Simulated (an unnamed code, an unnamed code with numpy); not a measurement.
# MgO (Periclase): band edges, effective masses and transport

Wanted: the gap, valleys, effective masses and constant-relaxation-time transport of MgO (Periclase).

Method: DFT PBEsol, scalar-relativistic, plane waves, PAW, in the unnamed code.

The experiments to compare with:

“Disentangling orbital and spin exchange interactions for Co2+ on a rocksalt lattice” (2018, arxiv:1807.05012) reports for MgO, rocksalt, by powder X-ray diffraction (polycrystalline end member, 300 K): lattice constant a (cubic cell parameter) 4.2118 ± 0.0001 Å [room-temperature value].

“Electronic structure of alkaline earth and post-transition metal oxides” (2009, arxiv:0908.1581) quotes from earlier work for MgO, rocksalt (bulk crystal): band gap (literature experimental gap) 7.83 eV [Literature value based on experiment; other listed experimental values range from 7.7 to …].

Report form: the programs' logs are mostly left out.

The database entry behind the starting cell differs from later determinations by our own check (about 0.1 % long), so it need not match the best structure at ambient conditions.

### 1. Starting point

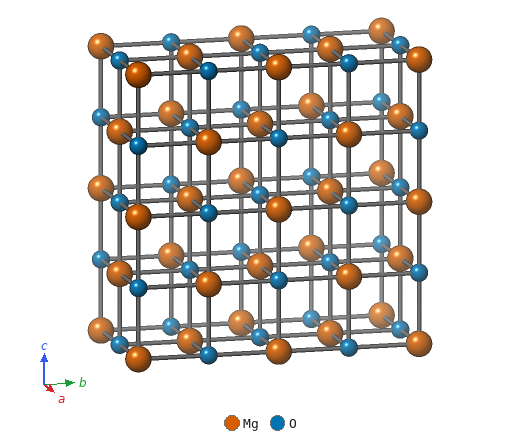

The starting structure, seen slightly off an axis (magnesium orange, oxygen blue). 1×2×2 cells are drawn. This picture shows the conventional cell, with its axes. Some periodic images of atoms are drawn too.

### 2. A first look on a coarse mesh

A coarse mesh with broad smearing shows cheaply whether there is a gap and how far the cell is from rest. The later settings follow from it.

The input, input.yaml:

```yaml
crystal:
  lattice:
    - [0.0, 2.1085, 2.1085]
    - [2.1085, 0.0, 2.1085]
    - [2.1085, 2.1085, 0.0]
  atoms:
    - { symbol: Mg, position: [0.0, 0.0, 0.0] }
    - { symbol: O, position: [0.5, 0.5, 0.5] }
kpoints:
  mp_grid: { grid: [8, 8, 8] }
hamiltonian:
  xc: pbesol
scf:
  occupations: { method: gaussian, width: 0.1 }
output:
  forces: true
  stress: true
  eigenvalues: true
```

The run is started by

```sh
$ dft run input.yaml --threads 16 --pin off --max-ram 61440MiB --backend cuda --events-out ev --progress --plain --runs-dir out
```

The job ended after 1.5 s (1 × NVIDIA GB200 with 16 threads of Arm Neoverse V2, shared host; peak memory 1 GiB).

This step gave:

* free energy: -2475.8713 eV
* pressure: -0.3264 GPa
* energy per atom: -1237.9356 eV
* volume per atom: 9.374 Å³
* VBM k: 0, 0, 0
* CBM k: 0, 0, 0
* gap on the ground-state mesh: 4.600 eV
* direct gap on the ground-state mesh: 4.600 eV

The cell starts near rest (-0.3 GPa), and the mesh shows a gap of 4.60 eV.

### 3. Relaxation

Gaps and masses hang on the geometry, which is therefore relaxed at this level first.

input.yaml, the sections that differ from step 2:

```yaml
kpoints:
  mp_grid: { grid: [10, 10, 10] }
scf:
  occupations: { method: gaussian, width: 0.02 }
relax:
  adjacent_minimum: "off"
  f_tol: 0.005
  max_steps: 80
  cell: { stress_tol: 0.05 }
# crystal, hamiltonian, output: as in step 2
```

The job ended after 2.4 s (1 × NVIDIA GB200 with 16 threads; peak memory 1.1 GiB).

Little changed from the start: no atom moved by 0.005 Å and no cell edge by 0.1 %.

This step gave:

```yaml
free_energy: -2475.8714 eV
pressure: -0.01625 GPa
energy_per_atom: -1237.9357 eV
volume_per_atom: 9.356 Å³
gap_on_the_ground_state_mesh: 4.619 eV
direct_gap_on_the_ground_state_mesh: 4.619 eV
```

### 4. Tight relaxation

The runs that follow take small differences, which need a base closer to rest than an ordinary relaxation gives.

input.yaml, the sections that differ from step 3:

```yaml
crystal:
  lattice:
    - [0.0, 2.1071293803, 2.1071293803]
    - [2.1071293803, 0.0, 2.1071293803]
    - [2.1071293803, 2.1071293803, 0.0]
  atoms:
    - { symbol: Mg, position: [0.0, 0.0, 0.0] }
    - { symbol: O, position: [0.5, 0.5, 0.5] }
scf:
  occupations: { method: fixed }
relax:
  adjacent_minimum: "off"
  f_tol: 0.001
  max_steps: 60
  cell: { stress_tol: 0.01 }
# kpoints, hamiltonian, output: as in step 3
```

Run time: 1.9 s. Hardware: 1 × NVIDIA GB200 with 16 threads; peak memory 0.98 GiB; 3.2 s of CPU time.

Little changed from the start: no atom moved by 0.005 Å and no cell edge by 0.1 %.

This step gave:

```
pressure        : -0.009412 GPa
volume per atom : 9.355 Å³
```

### 5. Band mesh and path

Transport needs the bands over the whole zone. They are solved at fixed density on 20×20×20 points, with empty bands.

The input, input.yaml:

```yaml
crystal:
  lattice:
    - [0.0, 2.1070990696, 2.1070990696]
    - [2.1070990696, 0.0, 2.1070990696]
    - [2.1070990696, 2.1070990696, 0.0]
  atoms:
    - { symbol: Mg, position: [0.0, 0.0, 0.0] }
    - { symbol: O, position: [0.5, 0.5, 0.5] }
kpoints:
  mp_grid: { grid: [10, 10, 10] }
  band_path:
    path:
      - [[0.0, 0.0, 0.0], [0.5, 0.0, 0.5], [0.5, 0.25, 0.75], [0.375, 0.375, 0.75], [0.0, 0.0, 0.0], [0.5, 0.5, 0.5], [0.625, 0.25, 0.625], [0.5, 0.25, 0.75], [0.5, 0.5, 0.5], [0.375, 0.375, 0.75]]
      - [[0.625, 0.25, 0.625], [0.5, 0.0, 0.5]]
    npoints: 8
hamiltonian:
  xc: pbesol
scf:
  occupations: { method: gaussian, width: 0.01 }
  n_extra_bands: 8
output:
  eigenvalues: true
  boltztrap: { nscf_kmesh: [20, 20, 20] }
checkpoint:
  read: start.run
  write: ck
  compress: false
  write_wavefunctions: false
  write_every: 100000
```

Wall time 1.6 s (1 × NVIDIA GB200 with 16 threads); peak memory 1 GiB.

Electronic bands along the path, in eV, zero at the Fermi level of the run; v1 is the highest filled band, c1 the lowest empty one:

```csv
point,v3,v2,v1,c1
Γ,-2.31,-2.31,-2.31,2.31
X,-6.42,-3.67,-3.67,6.64
W,-5.29,-5.29,-4.10,9.19
K,-5.83,-5.04,-3.46,7.63
Γ,-2.31,-2.31,-2.31,2.31
L,-6.97,-2.97,-2.97,5.43
U,-5.83,-5.04,-3.46,7.63
W,-5.29,-5.29,-4.10,9.19
L,-6.97,-2.97,-2.97,5.43
K,-5.83,-5.04,-3.46,7.63
jump to U,-5.83,-5.04,-3.46,7.63
X,-6.42,-3.67,-3.67,6.64
```

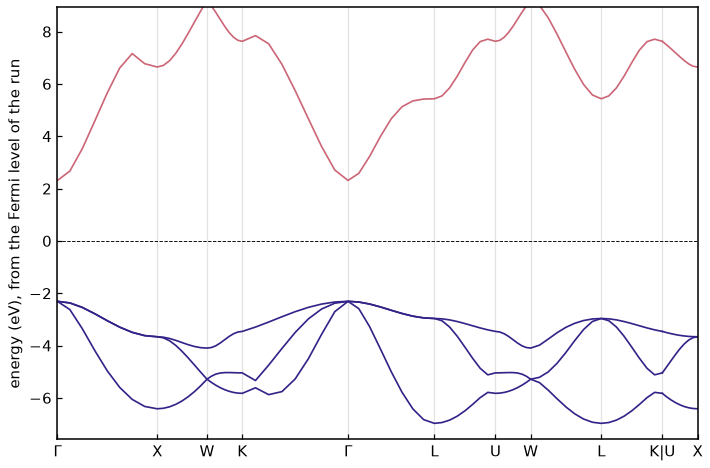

Electronic bands along the path; lines of filled and empty bands in two colours.

The path shows a direct gap of 4.62 eV (valence top at Γ, conduction bottom at Γ).

### 6. Effective masses

The curvature is taken from levels at small steps around each extremum, in 13 directions and at two step lengths.

input.yaml, the sections that differ from step 5:

```yaml
kpoints:
  mp_grid: { grid: [10, 10, 10] }
output:
  eigenvalues: true
  eigenstates:
    kpoints:
      - [0.0, 0.0, 0.0]
      - [0.0, 0.002682842, 0.002682842]
      - [0.002682842, 0.0, 0.002682842]
      - [0.002682842, 0.002682842, 0.0]
      - [0.001897056, 0.001897056, 0.003794111]
      - [-0.001897056, 0.001897056, 0.0]
      - [0.001897056, 0.003794111, 0.001897056]
      - [-0.001897056, 0.0, 0.001897056]
      [... 98 more points cut here ...]
# crystal, hamiltonian, scf, checkpoint: as in step 5
```

Wall time 1.4 s (1 × NVIDIA GB200 with 16 threads); peak memory 0.97 GiB.

This step gave:

```yaml
gap: 4.619 eV
least_direct_gap_at_the_extrema: 4.619 eV
```

Principal masses from central differences at 0.008 and 0.03 1/Å; none where several bands meet, where no mass tensor could be fitted or where the gap at the point is too small for a parabola. Band extrema:

```csv
band,point,k1,k2,k3,valleys in the zone,degeneracy,E - E_VBM (eV),direct gap there (eV),m1 (m_e),m2 (m_e),m3 (m_e),DOS mass of one valley (m_e),conductivity mass (m_e),non-parabolicity (1/eV)
conduction,"(0,0,0)",0,0,0,1,1,4.619,4.619,0.341,0.341,0.341,0.341,0.341,-
valence,"(0,0,0)",0,0,0,1,3,0,4.619,-,-,-,-,-,-
```

Cartesian directions of the cell. Directional masses, by row:

```csv
band,point,branch from the edge,offset from the edge (eV),m along 100 (m_e),m along 010 (m_e),m along 001 (m_e),m along 110 (m_e),m along 101 (m_e),m along 011 (m_e),m along 111 (m_e)
conduction,"(0,0,0)",1,0,0.341,0.341,0.341,0.341,0.341,0.341,0.341
valence,"(0,0,0)",1,0,2.08,2.08,2.08,5.65,5.65,5.65,3.6
valence,"(0,0,0)",2,0,2.08,2.08,2.08,2.08,2.08,2.08,3.6
valence,"(0,0,0)",3,0,0.381,0.381,0.381,0.342,0.342,0.342,0.33
```

The refined gap is 4.619 eV, within a few meV of the value on the ground-state mesh. The valence top is threefold here, which spin–orbit coupling would split.

### 7. Boltzmann transport at constant relaxation time

The bands are interpolated by star functions and summed on a fine mesh. With rigid bands and one relaxation time τ, the Seebeck coefficient is free of τ and the conductivities scale with it.

This step: DFT PBEsol, scalar-relativistic, plane waves, PAW (unnamed code with numpy post-processing).

This step gave:

| Item | Value |
| --- | --- |
| hole density-of-states mass at 300 K | 5.1 m_e, all valleys |
| electron density-of-states mass at 300 K | 0.347 m_e, all valleys; rough where light |
| gap used | 4.619 eV |

Rigid bands, constant relaxation time; rows that the mesh does not resolve are left out; x, y and z agree. Transport, by row, the first 40 of 46 rows:

```csv
T (K),"doping (cm^-3, + holes)",mu - E_VBM (eV),S x (uV/K),sigma/tau x (1/(Ω m s)),kappa_e/tau x (W/(m K s)),S² sigma/tau x (W/(m K² s)),"R_H, B along z (cm³/C)",Lorenz number (1e-8 V²/K²),conductivity mass (m_e),minority/majority carriers,mean S with tau ~ 1/DOS (uV/K)
300,-1.00e21,5.493,-11.8,5.64e19,4.15e14,7.80e9,-0.00624,2.45,0.5,1.50e-93,-3.9
300,-3.00e20,5.051,-24.7,2.03e19,1.47e14,1.24e10,-0.0208,2.42,0.417,1.40e-85,-6.8
300,-1.00e20,4.835,-49.3,7.45e18,5.21e13,1.81e10,-0.0624,2.33,0.378,1.70e-81,-31
300,-3.00e19,4.713,-99.8,2.34e18,1.51e13,2.33e10,-0.208,2.14,0.361,6.40e-79,-70.8
300,-3.00e18,4.611,-265.6,2.41e17,1.36e12,1.70e10,-2.07,1.88,0.351,3.40e-76,-221.3
300,-1.00e18,4.579,-357.4,8.04e16,4.46e11,1.03e10,-6.22,1.85,0.351,3.50e-75,-311.7
300,-1.00e17,4.518,-554.5,8.05e15,4.43e10,2.47e9,-62.1,1.83,0.35,3.70e-73,-508.2
300,1.00e17,0.206,907.6,1.24e15,6.92e9,1.03e9,82.7,1.85,2.26,3.70e-73,859.7
300,1.00e18,0.1464,709.2,1.24e16,6.92e10,6.26e9,8.27,1.85,2.26,3.70e-75,661.3
300,3.00e18,0.118,614.6,3.73e16,2.08e11,1.41e10,2.76,1.85,2.26,4.10e-76,566.8
300,1.00e19,0.0866,511,1.24e17,6.93e11,3.25e10,0.827,1.86,2.26,3.70e-77,463.4
300,3.00e19,0.0576,416.9,3.74e17,2.08e12,6.49e10,0.275,1.86,2.26,4.00e-78,369.7
300,1.00e20,0.0244,314.8,1.25e18,7.01e12,1.24e11,0.082,1.87,2.26,3.30e-79,269.2
300,3.00e20,-0.0099,224.6,3.75e18,2.16e13,1.89e11,0.027,1.92,2.25,2.90e-80,182.7
300,1.00e21,-0.0608,135.1,1.25e19,7.70e13,2.28e11,0.0079,2.05,2.25,1.20e-81,100.4
600,-1.00e21,5.489,-24.3,5.64e19,8.16e14,3.32e10,-0.00624,2.41,0.5,6.60e-47,-7.9
600,-3.00e20,5.045,-49.1,2.02e19,2.82e14,4.86e10,-0.0208,2.33,0.419,1.20e-42,-20.9
600,-1.00e20,4.825,-93.1,7.34e18,9.51e13,6.36e10,-0.0625,2.16,0.384,2.50e-40,-61.5
600,-3.00e19,4.691,-168.5,2.29e18,2.72e13,6.50e10,-0.208,1.98,0.369,1.10e-38,-128.8
600,-1.00e19,4.611,-253.2,7.74e17,8.77e12,4.96e10,-0.625,1.89,0.364,1.60e-37,-208.9
600,-3.00e18,4.54,-353.2,2.34e17,2.59e12,2.91e10,-2.08,1.85,0.362,2.10e-36,-306.9
600,-1.00e18,4.481,-446.8,7.79e16,8.60e11,1.56e10,-6.24,1.84,0.362,1.90e-35,-399.8
600,-1.00e17,4.361,-644.7,7.80e15,8.58e10,3.24e9,-62.4,1.83,0.361,2.00e-33,-597.5
600,1.00e17,0.4678,998,1.23e15,1.39e10,1.23e9,78,1.88,2.28,2.00e-33,948.6
600,1.00e18,0.3487,799.6,1.23e16,1.39e11,7.89e9,7.8,1.88,2.28,2.00e-35,750.2
600,3.00e18,0.2919,705,3.70e16,4.17e11,1.84e10,2.6,1.88,2.28,2.20e-36,655.5
600,1.00e19,0.2295,601.3,1.23e17,1.39e12,4.46e10,0.78,1.88,2.28,2.00e-37,551.9
600,3.00e19,0.1723,506.8,3.70e17,4.18e12,9.51e10,0.26,1.88,2.28,2.20e-38,457.5
600,1.00e20,0.1086,403.7,1.23e18,1.40e13,2.01e11,0.0778,1.89,2.28,1.90e-39,354.7
600,3.00e20,0.0477,310.8,3.70e18,4.23e13,3.57e11,0.0258,1.91,2.29,2.00e-40,262.8
600,1.00e21,-0.0286,213.2,1.23e19,1.45e14,5.58e11,0.00764,1.97,2.3,1.30e-41,167.7
900,-3.00e20,5.035,-72.4,1.99e19,4.02e14,1.05e11,-0.0209,2.24,0.424,3.40e-28,-36.3
900,-1.00e20,4.806,-129.9,7.19e18,1.33e14,1.21e11,-0.0626,2.05,0.392,2.00e-26,-89.2
900,-3.00e19,4.653,-215.8,2.23e18,3.84e13,1.04e11,-0.209,1.91,0.379,4.70e-25,-170.5
900,-1.00e19,4.549,-304.7,7.52e17,1.26e13,6.99e10,-0.626,1.86,0.375,5.40e-24,-257
900,-3.00e18,4.449,-406.3,2.27e17,3.75e12,3.74e10,-2.09,1.84,0.373,6.50e-23,-357.7
900,-1.00e18,4.362,-500.4,7.56e16,1.25e12,1.89e10,-6.26,1.83,0.373,6.00e-22,-451.4
900,-1.00e17,4.183,-698.5,7.57e15,1.25e11,3.69e9,-62.6,1.83,0.372,6.10e-20,-649.4
900,1.00e17,0.7516,1054,1.21e15,2.07e10,1.34e9,74.7,1.9,2.33,6.10e-20,999.6
900,1.00e18,0.573,855.4,1.21e16,2.07e11,8.85e9,7.47,1.9,2.33,6.10e-22,801.2
```

Mean of the diagonal. The Seebeck coefficient by p-type doping:

```csv
p-type doping (cm^-3),300 K (μV/K),600 K (μV/K),900 K (μV/K)
1.0e17,908,998,1054
1.0e18,709,800,855
3.0e18,615,705,761
1.0e19,511,601,657
3.0e19,417,507,562
1.0e20,315,404,459
3.0e20,225,311,366
1.0e21,135,213,266
```

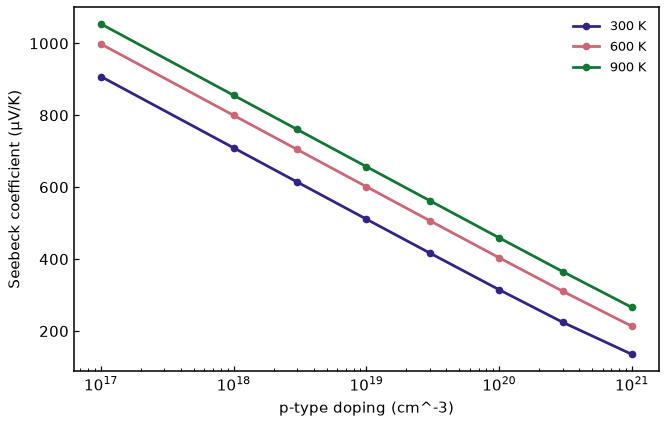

Seebeck coefficient, plotted against p-type doping.

Table of density of states by energy, zero at the valence-band maximum; read off at these points:

```csv
energy (eV),density of states (states/eV/cell)
-1.50,1.62
-1.00,2.67
-0.70,2.93
-0.50,1.60
0.00,0.095
0.50,0
1.00,0
1.50,0
2.00,0
2.50,0
3.00,0
3.50,0
4.00,0
4.50,0
5.00,0.0195
5.50,0.038
6.00,0.0655
```

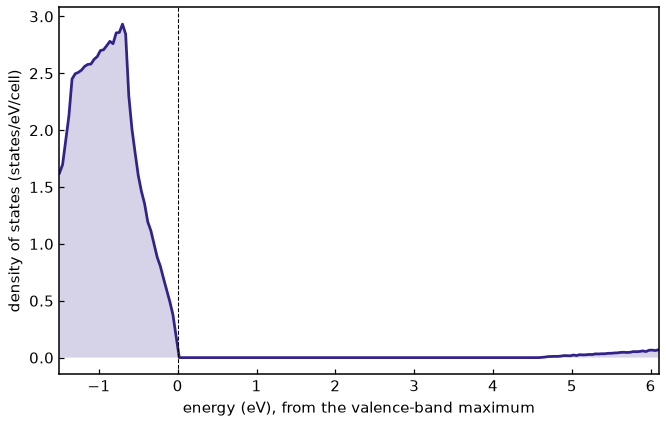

Density of states, plotted against energy.

Settings: bands on 20×20×20 points, 1607 star functions (5 a point), sums on 120×120×120; no shift of the gap.

The thermal density-of-states mass of electrons, 0.35 mₑ, agrees with 0.34 mₑ from the curvature and the valley count.

### 8. Results

- gap: 4.619 eV, direct
- valence-band maximum: k = (0, 0, 0)
- conduction-band minimum: k = (0, 0, 0)
- electron masses (mₑ): 0.341, 0.341, 0.341
- hole masses along [100], from the top branch down (mₑ): 2.08, 2.08, 0.381
- hole masses along [111], from the top branch down (mₑ): 3.6, 3.6, 0.33
- Seebeck coefficient at 300 K, p-type 1e19 cm⁻³ (x, y, z): 511, 511, 511 µV/K

What this shows: MgO (Periclase) has a direct gap of 4.62 eV at this level, from k = (0, 0, 0) to k = (0, 0, 0), with conductivity masses of 0.34 mₑ (from the curvature) for electrons and 2.3 mₑ (thermal average) for holes. The conduction valley is nearly isotropic. The valence top is 3-fold degenerate, so holes have several branches whose masses depend on direction. At 1e20 cm⁻³ and 300 K the power factor over τ is larger for holes, by a factor of 6.9; equal relaxation times are assumed, which favours heavy bands. Between 1e17 and 1e18 cm⁻³ the Seebeck coefficient of holes falls by 198 µV/K, the (k/e) ln 10 = 198 µV/K a decade of a non-degenerate gas. Semilocal functionals usually give gaps that are too small, and light masses that are too light along with them. Without spin–orbit coupling the valence top is threefold; the coupling would split off one band and change the heavy-hole masses. Heavy hole masses rest on level differences of a few meV, which the changing plane-wave count disturbs at this cutoff; they can be off by a quarter.

Comparison with the measured values:

```
                 quantity  measured           PBEsol
   lattice constant a (Å)    4.2118   4.214 (+0.1 %)
band gap (least gap) (eV)      7.83  4.62 (-3.21 eV)
```

Measured values from arxiv:1807.05012 (2018) and arxiv:0908.1581 (2009).

Verdict: The lattice constant a is off by +0.1 %: good agreement. The band gap is off by -3.21 eV: a clear miss. Local and semilocal functionals usually give gaps below the measured ones. Zero-point and thermal motion shift the measured gap. The grades are ours: good and fair within 0.7 and 1.5 % for the lattice constant a. Zero-point motion and thermal expansion (measured at up to 300 K) are not in the computed lattice constants.

[Launcher and loader lines and one remark on files are left out of these logs.]

[Logs are printed without paths, hosts, clocks, repeated set-up lines and the standing remarks that a program may print on its own settings, such as how far it seeks lower states.]

[Hosts, paths, dates, database ids (printed as entryN), source tags and the programs' standing remarks are cut or masked in the printed files.]
